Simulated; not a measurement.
# Electron–phonon coupling along the phonon dispersion of MgB₂

MgB₂ in the hexagonal space group P6/mmm, with a = 3.078 Å and c = 3.515 Å. Computed with PBE: phonons by linear response on 6 × 6 × 4 wavevectors and couplings interpolated to a 30 × 30 × 20 mesh, at the computed lattice constants. The area of each dot shows the half width of that phonon.

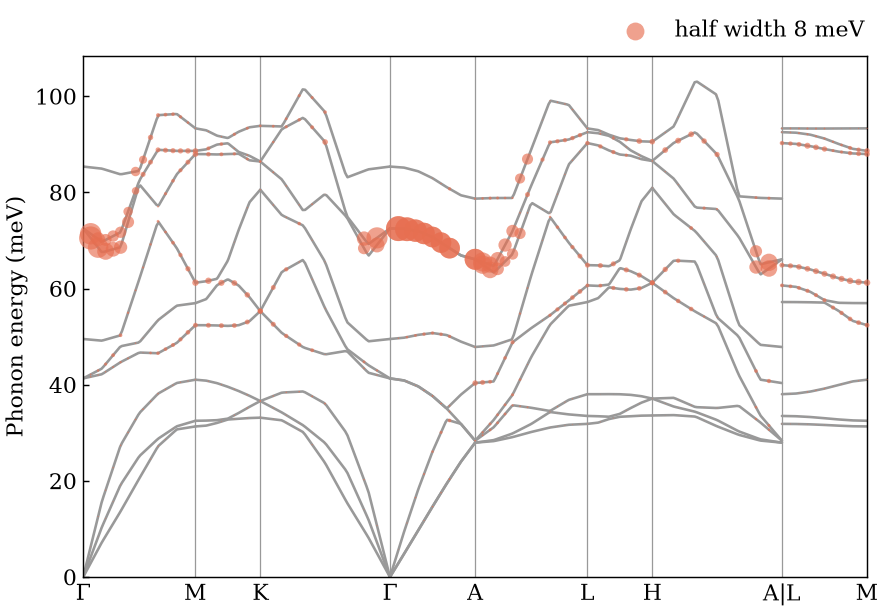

Phonons decay into electron–hole pairs, which gives them a width. The largest half width on these lines is 16 meV, for a phonon of 72.5 meV between Γ and A, about 10 % of the way from Γ. Dots stand at the 72 wavevectors for which widths are at hand; bare stretches of the lines say nothing on damping. Summed over the whole zone the coupling constant is λ = 0.64.

Run time: 2.9 min on 1 × NVIDIA GB200 (shared by up to 2 runs) with 16 threads of Arm Neoverse V2, shared host (DFPT phonons and electron-phonon coupling, PBE, MgB2, 3 atoms, k-mesh 18×18×16, cutoff 420 eV, q-mesh 6×6×4, dense mesh 30×30×20).
